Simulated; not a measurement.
# C2H2STe: one molecule under many settings

How do the results and run time of C2H2STe respond when the settings are drawn wide?

The runs use an electronic-structure code, Gaussian basis; the settings change from run to run.

### Step 1. The relaxed structure

The structure was relaxed beforehand with PBE0-D4 in a triple-zeta def2 set. Te takes a core potential in def2 sets; no spin-orbit term is included.

6 atoms, charge 0, spin multiplicity 1.

Atoms are counted from 1 here; the program's logs count them from 0.

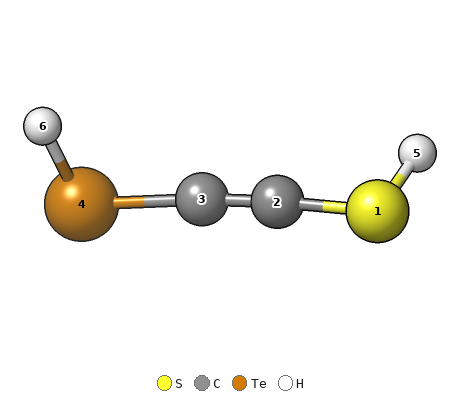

The structure; sulfur yellow, carbon grey, tellurium orange, hydrogen white; atoms are numbered from 1 in the order of the file.

### Step 2. wB97X/ANO-RCC-VTZP

This run has atoms shaken by 0.15 Å.

The input, in.yaml:

```yaml
crystal:
  periodic: [false, false, false]
  atoms:
    - {symbol: S, position_ang: [2.110926, 0.585828, 0.091965]}
    - {symbol: C, position_ang: [0.633993, 0.095691, -0.045789]}
    - {symbol: C, position_ang: [-0.485559, -0.362576, 0.052154]}
    - {symbol: Te, position_ang: [-2.256660, -1.231382, 0.465007]}
    - {symbol: H, position_ang: [2.658317, 0.725278, -1.427370]}
    - {symbol: H, position_ang: [-2.950089, 0.490236, 0.858858]}
basis:
  gaussian: {orbitals: ANO-RCC-VTZP}
hamiltonian: {xc: {name: wB97X}}
output: {forces: true}
```

The run is started by

```console
> dft run in.yaml --threads 2 --pin off --events-out ev --progress --plain --max-ram 4352MiB
```

The program printed (excerpt; [...] marks lines left out):

```text
Functional definition: wB97X
  name "wB97X"
  cite "Chai & Head-Gordon, J. Chem. Phys. 128, 084106 (2008) doi:10.1063/1.2834918"
  cite "Becke, J. Chem. Phys. 107, 8554 (1997) doi:10.1063/1.475007"
[...]
  # The coefficients of nought are those of the uniform gas.
[...]
      + exact_x_lr(omega)
[...]
      + integral(e_c_pw_opposite_spin*poly(b97_u_opposite, 1, cos1, cos2, cos3, cos4))
1596 factors; their error is unknown
300 factors; integrals over basis functions are off by at most 4.2e-5 eV
[...]
mean field -197843.75838091 eV, -7270.6240171824 hartree, gradient 2.3e-5 eV, S^2 0.000000; 0 other end points of the search recorded, 0 dependent functions left out
[...]
reference -197843.75832473 eV, -7270.6240151180 hartree; 41, 41 occupied and 149, 149 virtual orbitals, 1596 factors
Total energy: -197843.75832473 eV, -7270.6240151180 hartree
Relativity: scalar
Atom 0 at     2.110926     0.585828     0.091965 Å, force     5.494978     1.824117    -2.692693 eV/Å
Atom 1 at     0.633993     0.095691    -0.045789 Å, force    -3.974255    -1.680753    -0.664381 eV/Å
Atom 2 at    -0.485559    -0.362576     0.052154 Å, force     0.046246    -0.128005     0.198327 eV/Å
Atom 3 at    -2.256660    -1.231382     0.465007 Å, force    -0.720677     2.742891     0.408099 eV/Å
Atom 4 at     2.658317     0.725278    -1.427370 Å, force    -1.488761    -0.329824     3.257360 eV/Å
Atom 5 at    -2.950089     0.490236     0.858858 Å, force     0.642468    -2.428426    -0.506712 eV/Å
Dipole moment:    -0.083543    -0.100727    -0.089938 e Å
```

Run time: 35 s. Hardware: 2 threads of Arm Neoverse V1, shared host; peak memory 0.9 GiB.

Largest force 6.385 eV/Å, dipole 0.76 D.

### Step 3. RPA/def2-SVPD

The input, in.yaml:

```yaml
crystal:
  periodic: [false, false, false]
  atoms:
    - {symbol: S, position_ang: [2.369432, 0.453996, -0.048649]}
    - {symbol: C, position_ang: [0.773101, -0.023988, 0.030109]}
    - {symbol: C, position_ang: [-0.378997, -0.365037, 0.207325]}
    - {symbol: Te, position_ang: [-2.215225, -1.130214, 0.443818]}
    - {symbol: H, position_ang: [2.434371, 0.657036, -1.380072]}
    - {symbol: H, position_ang: [-2.940582, 0.344105, 0.701369]}
basis:
  gaussian: {orbitals: def2-SVPD}
hamiltonian: {xc: {name: HF}}
correlation: {method: rpa}
```

The command is unchanged.

The program printed:

```text
Functional definition: HF
  name "HF"
  cite "Fock, Z. Phys. 61, 126 (1930) doi:10.1007/BF01340294"
  parent pbe
  exchange = exact_x
  correlation = 0
1257 factors; integrals over basis functions are off by at most 1.0e-3 eV
mean field evaluation 1: about -20165.5561 eV, gradient 2.3e1 eV
mean field evaluation 2: about -20165.9427 eV, gradient 2.2e1 eV
mean field evaluation 4: about -20167.8266 eV, gradient 3.4e0 eV
mean field evaluation 8: about -20167.8862 eV, gradient 4.8e-1 eV
mean field evaluation 16: about -20167.8877 eV, gradient 2.4e-6 eV
mean field -20167.88766186 eV, -741.1562012881 hartree, gradient 2.4e-6 eV, S^2 0.000000; 0 other end points of the search recorded, 0 dependent functions left out
11 core orbitals not correlated: weight in the atoms' cores, before any rotation towards them, 1.000 or more for the frozen orbitals, at most 0.000 for the correlated occupied ones
reference -20167.88766186 eV, -741.1562012881 hartree; 16, 16 occupied and 91, 91 virtual orbitals, 1257 factors
Total energy: -20183.62703074 eV, -741.7346124260 hartree
```

It took 2.5 s on 2 threads of Arm Neoverse V1, shared host; peak memory 0.25 GiB.

### Step 4. r2SCAN50/def2-SVP

This run has D3(BJ) with three-body dispersion.

in.yaml, as its differences from that of step 3:

```diff
@@ -10,4 +10,4 @@
 basis:
-  gaussian: {orbitals: def2-SVPD}
-hamiltonian: {xc: {name: HF}}
-correlation: {method: rpa}
+  gaussian: {orbitals: def2-SVP}
+hamiltonian: {xc: {name: r2SCAN50}, dispersion: d3bjatm}
+output: {forces: true}
```

Launched as before.

The program printed (excerpt; [...] marks lines left out):

```text
Functional definition: r2SCAN50
  name "r2SCAN50"
  cite "Bursch, Neugebauer, Ehlert & Grimme, J. Chem. Phys. 156, 134105 (2022) doi:10.1063/5.0086040"
  cite "Furness, Kaplan, Ning, Perdew & Sun, J. Phys. Chem. Lett. 11, 8208 (2020) doi:10.1021/acs.jpclett.0c02405"
  cite "Furness, Kaplan, Ning, Perdew & Sun, J. Phys. Chem. Lett. 11, 9248 (2020) doi:10.1021/acs.jpclett.0c03077"
  parent r2scan
[...]
887 factors; integrals over basis functions are off by at most 1.3e-3 eV
[...]
mean field -20225.96282986 eV, -743.2904243473 hartree, gradient 6.0e-5 eV, S^2 0.000000; 0 other end points of the search recorded, 0 dependent functions left out
[...]
reference -20225.96283479 eV, -743.2904245284 hartree; 27, 27 occupied and 55, 55 virtual orbitals, 887 factors
Total energy: -20226.02344313 eV, -743.2926518438 hartree
Atom 0 at     2.369432     0.453996    -0.048649 Å, force     0.176757     0.074526    -0.195728 eV/Å
Atom 1 at     0.773101    -0.023988     0.030109 Å, force    -0.561835    -0.150651     0.119501 eV/Å
Atom 2 at    -0.378997    -0.365037     0.207325 Å, force     0.563658     0.172328    -0.115074 eV/Å
Atom 3 at    -2.215225    -1.130214     0.443818 Å, force    -0.264071     0.112060     0.054904 eV/Å
Atom 4 at     2.434371     0.657036    -1.380072 Å, force    -0.012768    -0.027374     0.169519 eV/Å
Atom 5 at    -2.940582     0.344105     0.701369 Å, force     0.098258    -0.180889    -0.033122 eV/Å
Dipole moment:    -0.101091     0.035684    -0.192425 e Å
```

Run time: 3.5 s. Hardware: 2 threads of Arm Neoverse V1, shared host.

Largest force 0.601 eV/Å, dipole 1.06 D.

### Step 5. B97M-V/ANO-RCC-VTZP

This run has a grid of angular degree 47.

in.yaml, as its differences from that of step 4:

```diff
@@ -10,4 +10,4 @@
 basis:
-  gaussian: {orbitals: def2-SVP}
-hamiltonian: {xc: {name: r2SCAN50}, dispersion: d3bjatm}
+  gaussian: {orbitals: ANO-RCC-VTZP, final_grid: {core_spheres: 20, valence_spheres: 16, degree: 47}}
+hamiltonian: {xc: {name: B97M-V}}
 output: {forces: true}
```

Same command.

The program printed (excerpt; [...] marks lines left out):

```text
Functional definition: B97M-V
  name "B97M-V"
  cite "Mardirossian & Head-Gordon, J. Chem. Phys. 142, 074111 (2015) doi:10.1063/1.4907719"
  cite "Becke, J. Chem. Phys. 107, 8554 (1997) doi:10.1063/1.475007"
  cite "Vydrov & Van Voorhis, J. Chem. Phys. 133, 244103 (2010) doi:10.1063/1.3521275"
  # Of w^i u^j: cxij and so on, Table III.
[...]
  gx(w, u) = cx00 + cx01*u + cx02*u^2 + (cx10 + cx11*u)*w
  gss(w, u) = css00 + css02*u^2 + css10*w + (css32*w^3 + css42*w^4)*u^2
  gos(w, u) = cos00 + cos01*u + cos03*u^3 + cos10*w + cos32*w^3*u^2
[...]
      + integral(e_c_pw_mod_opposite_spin*gos(b97_w_opposite, b97_u_opposite)) + vv10(b, c)
1469 factors; their error is unknown
[...]
mean field -197802.24884632 eV, -7269.0985699225 hartree, gradient 2.9e-5 eV, S^2 0.000000; 0 other end points of the search recorded, 0 dependent functions left out
[...]
reference -197802.24894102 eV, -7269.0985734026 hartree; 41, 41 occupied and 149, 149 virtual orbitals, 1469 factors
Total energy: -197802.24894102 eV, -7269.0985734026 hartree
Relativity: scalar
Atom 0 at     2.369432     0.453996    -0.048649 Å, force    -0.163025    -0.033287    -0.055995 eV/Å
Atom 1 at     0.773101    -0.023988     0.030109 Å, force     0.107653     0.003850    -0.009553 eV/Å
Atom 2 at    -0.378997    -0.365037     0.207325 Å, force     0.041090     0.013873     0.019504 eV/Å
Atom 3 at    -2.215225    -1.130214     0.443818 Å, force     0.063680    -0.086850    -0.022090 eV/Å
Atom 4 at     2.434371     0.657036    -1.380072 Å, force     0.031551     0.003577     0.045862 eV/Å
Atom 5 at    -2.940582     0.344105     0.701369 Å, force    -0.080950     0.098837     0.022271 eV/Å
Dipole moment:    -0.069903    -0.016445    -0.139055 e Å
```

Run time: 20 s. Hardware: 2 threads of Arm Neoverse V1, shared host; peak memory 0.4 GiB.

Largest force 0.176 eV/Å, dipole 0.75 D.

### Step 6. wPBEh/def2-SVP

Set apart from the defaults: a point charge of 1.00 e beside it.

in.yaml, as its differences from that of step 5:

```diff
@@ -10,4 +10,3 @@
 basis:
-  gaussian: {orbitals: ANO-RCC-VTZP, final_grid: {core_spheres: 20, valence_spheres: 16, degree: 47}}
-hamiltonian: {xc: {name: B97M-V}}
-output: {forces: true}
+  gaussian: {orbitals: def2-SVP, point_charges: [{charge: 1.00, position_ang: [6.345, -0.823, 0.133]}]}
+hamiltonian: {xc: {name: wPBEh}}
```

Launched as before.

The program printed (excerpt; [...] marks lines left out):

```text
Functional definition: wPBEh
  name "wPBEh"
  cite "Heyd, Scuseria & Ernzerhof, J. Chem. Phys. 118, 8207 (2003) doi:10.1063/1.1564060"
  cite "Krukau, Vydrov, Izmaylov & Scuseria, J. Chem. Phys. 125, 224106 (2006) doi:10.1063/1.2404663"
  cite "Heyd & Scuseria, J. Chem. Phys. 120, 7274 (2004) doi:10.1063/1.1668634"
  cite "Ernzerhof & Perdew, J. Chem. Phys. 109, 3313 (1998) doi:10.1063/1.476928"
  cite "Perdew, Burke & Ernzerhof, Phys. Rev. Lett. 77, 3865 (1996) doi:10.1103/PhysRevLett.77.3865"
  parent pbe
[...]
887 factors; integrals over basis functions are off by at most 1.3e-3 eV
67 factors; integrals over basis functions are off by at most 1.8e-6 eV
[...]
mean field -20222.22710247 eV, -743.1531388980 hartree, gradient 2.7e-5 eV, S^2 0.000000; 0 other end points of the search recorded, 0 dependent functions left out
reference -20222.22713157 eV, -743.1531399674 hartree; 27, 27 occupied and 55, 55 virtual orbitals, 887 factors
Total energy: -20222.22713157 eV, -743.1531399674 hartree
```

It took 1.6 s on 2 threads of Arm Neoverse V1, shared host.

### Step 7. RPBE/x2c-TZVPPall

Set apart from the defaults: coordinates scaled by 1.25, high accuracy.

The input, in.yaml:

```yaml
crystal:
  periodic: [false, false, false]
  atoms:
    - {symbol: S, position_ang: [2.961790, 0.567495, -0.060812]}
    - {symbol: C, position_ang: [0.966377, -0.029985, 0.037637]}
    - {symbol: C, position_ang: [-0.473747, -0.456296, 0.259156]}
    - {symbol: Te, position_ang: [-2.769031, -1.412768, 0.554773]}
    - {symbol: H, position_ang: [3.042964, 0.821295, -1.725090]}
    - {symbol: H, position_ang: [-3.675728, 0.430132, 0.876711]}
basis:
  gaussian: {orbitals: x2c-TZVPPall}
hamiltonian: {xc: {name: RPBE}}
accuracy: high
```

Launched as before.

The program printed (excerpt; [...] marks lines left out):

```text
Functional definition: RPBE
  name "RPBE"
  cite "Hammer, Hansen & Nørskov, Phys. Rev. B 59, 7413 (1999) doi:10.1103/PhysRevB.59.7413"
  cite "Perdew, Burke & Ernzerhof, Phys. Rev. Lett. 77, 3865 (1996) doi:10.1103/PhysRevLett.77.3865"
[...]
3134 factors; integrals over basis functions are off by at most 7.4e-9 eV
[...]
mean field -197834.68277005 eV, -7270.2904946349 hartree, gradient 2.7e-8 eV, S^2 0.000000; 2 other end points of the search recorded, 0 dependent functions left out
reference -197834.68277354 eV, -7270.2904947634 hartree; 41, 41 occupied and 151, 151 virtual orbitals, 3134 factors
Total energy: -197834.68277354 eV, -7270.2904947634 hartree
Relativity: scalar
```

It took 12 s on 2 threads of Arm Neoverse V1, shared host; peak memory 0.67 GiB.

### Step 8. RPBE/def2-mTZVP

Set apart from the defaults: D3(BJ) with three-body dispersion.

The input, in.yaml:

```yaml
crystal:
  periodic: [false, false, false]
  atoms:
    - {symbol: S, position_ang: [2.369432, 0.453996, -0.048649]}
    - {symbol: C, position_ang: [0.773101, -0.023988, 0.030109]}
    - {symbol: C, position_ang: [-0.378997, -0.365037, 0.207325]}
    - {symbol: Te, position_ang: [-2.215225, -1.130214, 0.443818]}
    - {symbol: H, position_ang: [2.434371, 0.657036, -1.380072]}
    - {symbol: H, position_ang: [-2.940582, 0.344105, 0.701369]}
basis:
  gaussian: {orbitals: def2-mTZVP}
hamiltonian: {xc: {name: RPBE}, dispersion: d3bjatm}
output: {forces: true}
```

Same command.

The program printed (excerpt; [...] marks lines left out):

```text
Functional definition: RPBE
  name "RPBE"
  cite "Hammer, Hansen & Nørskov, Phys. Rev. B 59, 7413 (1999) doi:10.1103/PhysRevB.59.7413"
  cite "Perdew, Burke & Ernzerhof, Phys. Rev. Lett. 77, 3865 (1996) doi:10.1103/PhysRevLett.77.3865"
[...]
1042 factors; their error is unknown
[...]
mean field -20234.36944334 eV, -743.5993616944 hartree, gradient 2.0e-5 eV, S^2 0.000000; 0 other end points of the search recorded, 0 dependent functions left out
[...]
reference -20234.36948224 eV, -743.5993631241 hartree; 27, 27 occupied and 75, 75 virtual orbitals, 1042 factors
Total energy: -20235.38834211 eV, -743.6368055337 hartree
Atom 0 at     2.369432     0.453996    -0.048649 Å, force     0.563906     0.097412     0.538416 eV/Å
Atom 1 at     0.773101    -0.023988     0.030109 Å, force     0.727904     0.176311    -0.218858 eV/Å
Atom 2 at    -0.378997    -0.365037     0.207325 Å, force    -0.963021    -0.196901     0.206887 eV/Å
Atom 3 at    -2.215225    -1.130214     0.443818 Å, force    -0.164871    -0.607018    -0.033816 eV/Å
Atom 4 at     2.434371     0.657036    -1.380072 Å, force     0.053524     0.094779    -0.568633 eV/Å
Atom 5 at    -2.940582     0.344105     0.701369 Å, force    -0.217442     0.435417     0.076005 eV/Å
Dipole moment:    -0.081797    -0.005787    -0.177258 e Å
```

Wall time 1.6 s (2 threads of Arm Neoverse V1, shared host).

Largest force 1.004 eV/Å, dipole 0.94 D.

### Step 9. revPBE0/def2-mTZVP

This run has charge +1, multiplicity 2, restricted open-shell orbitals.

in.yaml, as its differences from that of step 8:

```diff
@@ -11,3 +11,5 @@
   gaussian: {orbitals: def2-mTZVP}
-hamiltonian: {xc: {name: RPBE}, dispersion: d3bjatm}
+total_charge: 1
+magnetization: {spin_polarized: false, initial_magnetization: 1}
+hamiltonian: {xc: {name: revPBE0}}
 output: {forces: true}
```

Launched as before.

The program printed (excerpt; [...] marks lines left out):

```text
Functional definition: revPBE0
  name "revPBE0"
  cite "Zhang & Yang, Phys. Rev. Lett. 80, 890 (1998) doi:10.1103/PhysRevLett.80.890"
  cite "Adamo & Barone, J. Chem. Phys. 110, 6158 (1999) doi:10.1063/1.478522"
  cite "Perdew, Burke & Ernzerhof, Phys. Rev. Lett. 77, 3865 (1996) doi:10.1103/PhysRevLett.77.3865"
[...]
1032 factors; integrals over basis functions are off by at most 9.2e-4 eV
[...]
mean field -20223.60752489 eV, -743.2038684863 hartree, gradient 3.8e-6 eV, S^2 0.750000; 5 other end points of the search recorded, 0 dependent functions left out
[...]
reference -20223.60756302 eV, -743.2038698876 hartree; 27, 26 occupied and 75, 76 virtual orbitals, 1032 factors
Total energy: -20223.60756302 eV, -743.2038698876 hartree
Atom 0 at     2.369432     0.453996    -0.048649 Å, force     0.390045     0.073106     0.447778 eV/Å
Atom 1 at     0.773101    -0.023988     0.030109 Å, force     1.028230     0.284783    -0.381858 eV/Å
Atom 2 at    -0.378997    -0.365037     0.207325 Å, force    -1.877411    -0.591339     0.291956 eV/Å
Atom 3 at    -2.215225    -1.130214     0.443818 Å, force     0.781747    -0.027932    -0.139221 eV/Å
Atom 4 at     2.434371     0.657036    -1.380072 Å, force    -0.174055    -0.022707    -0.279216 eV/Å
Atom 5 at    -2.940582     0.344105     0.701369 Å, force    -0.148556     0.284088     0.060562 eV/Å
Dipole moment:    -0.099133     0.073054    -0.213870 e Å
```

Wall time 9 s (2 threads of Arm Neoverse V1, shared host); peak memory 0.32 GiB.

Largest force 1.990 eV/Å.

### Step 10. SPW92/def2-mTZVP

This run has charge -1, multiplicity 2, atoms shaken by 0.08 Å, high accuracy.

The input, in.yaml:

```yaml
crystal:
  periodic: [false, false, false]
  atoms:
    - {symbol: S, position_ang: [2.283051, 0.552460, -0.156942]}
    - {symbol: C, position_ang: [0.712192, 0.049826, 0.152654]}
    - {symbol: C, position_ang: [-0.512438, -0.321205, 0.258881]}
    - {symbol: Te, position_ang: [-2.175177, -1.124715, 0.536254]}
    - {symbol: H, position_ang: [2.481122, 0.625940, -1.467546]}
    - {symbol: H, position_ang: [-3.056737, 0.208540, 0.691656]}
basis:
  gaussian: {orbitals: def2-mTZVP}
total_charge: -1
magnetization: {spin_polarized: true, initial_magnetization: 1}
hamiltonian: {xc: {name: SPW92}}
accuracy: high
```

The command is unchanged.

The program printed:

```text
Functional definition: SPW92
  name "SPW92"
  cite "Dirac, Proc. Camb. Phil. Soc. 26, 376 (1930) doi:10.1017/S0305004100016108"
  cite "Slater, Phys. Rev. 81, 385 (1951) doi:10.1103/PhysRev.81.385"
  cite "Perdew & Wang, Phys. Rev. B 45, 13244 (1992) doi:10.1103/PhysRevB.45.13244"
  exchange = slater_x
  correlation = pw_c
2023 factors; integrals over basis functions are off by at most 5.1e-8 eV
mean field evaluation 1: about -20156.8195 eV, gradient 4.1e1 eV
mean field evaluation 2: about -20050.1270 eV, gradient 1.1e2 eV
mean field evaluation 4: about -20156.8148 eV, gradient 3.4e1 eV
mean field evaluation 8: about -20164.9015 eV, gradient 2.6e0 eV
mean field evaluation 16: about -20164.9970 eV, gradient 3.1e-3 eV
mean field evaluation 32: about -20164.9970 eV, gradient 4.6e-8 eV
mean field -20164.99703752 eV, -741.0499728029 hartree, gradient 4.6e-8 eV, S^2 0.751095; 6 other end points of the search recorded, 0 dependent functions left out
reference -20164.99704050 eV, -741.0499729125 hartree; 28, 27 occupied and 74, 75 virtual orbitals, 2023 factors
Total energy: -20164.99704050 eV, -741.0499729125 hartree
```

Run time: 6.5 s. Hardware: 2 threads of Arm Neoverse V1, shared host; peak memory 0.31 GiB.

⟨S²⟩ 0.751.

### Step 11. All runs side by side

| level | charge | multiplicity | geometry | functions | energy (eV) | time |
| --- | --- | --- | --- | --- | --- | --- |
| wB97X/ANO-RCC-VTZP | 0 | 1 | shaken | 190 | -197843.758 | 35 s |
| RPA/def2-SVPD | 0 | 1 | relaxed | 118 | -20183.627 | 2.5 s |
| r2SCAN50/def2-SVP | 0 | 1 | relaxed | 82 | -20226.023 | 3.5 s |
| B97M-V/ANO-RCC-VTZP | 0 | 1 | relaxed | 190 | -197802.249 | 20 s |
| wPBEh/def2-SVP | 0 | 1 | relaxed, point charge | 82 | -20222.227 | 1.6 s |
| RPBE/x2c-TZVPPall | 0 | 1 | scaled | 192 | -197834.683 | 12 s |
| RPBE/def2-mTZVP | 0 | 1 | relaxed | 102 | -20235.388 | 1.6 s |
| revPBE0/def2-mTZVP | 1 | 2 | relaxed | 102 | -20223.608 | 9 s |
| SPW92/def2-mTZVP | -1 | 2 | shaken | 102 | -20164.997 | 6.5 s |

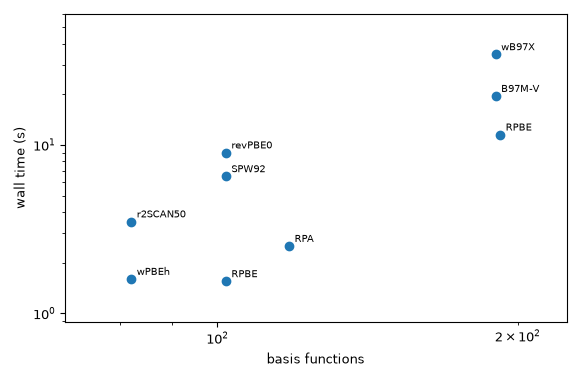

Wall time against the number of basis functions (shared host).

### Step 12. What came out

```
                                         quantity                     value
                                             runs                         9
                                         quickest    RPBE/def2-mTZVP, 1.6 s
                                          slowest  wB97X/ANO-RCC-VTZP, 35 s
spread of total energies, same state and geometry               177618.6 eV
                  dipole, same state and geometry            0.75 to 1.06 D
```

**Reading.** wB97X/ANO-RCC-VTZP took 22 times as long as RPBE/def2-mTZVP. The jobs differ in tasks and options as well as level. Total energies at one charge and spin differ by 177619 eV between levels, so only differences within one level mean anything. Some of these runs are scalar-relativistic and others not, which shifts the totals of all-electron atoms past neon by eV; core potentials, where a basis has them, take the core out of the total altogether. At the PBE0-D4/def2-TZVP geometry and in the same state, runs without warnings or point charges leave forces up to 1.00 eV/Å (RPBE/def2-mTZVP), against 6.4 eV/Å where the atoms were moved. At that geometry and state the dipole changes by 41 % between the lowest and highest value.
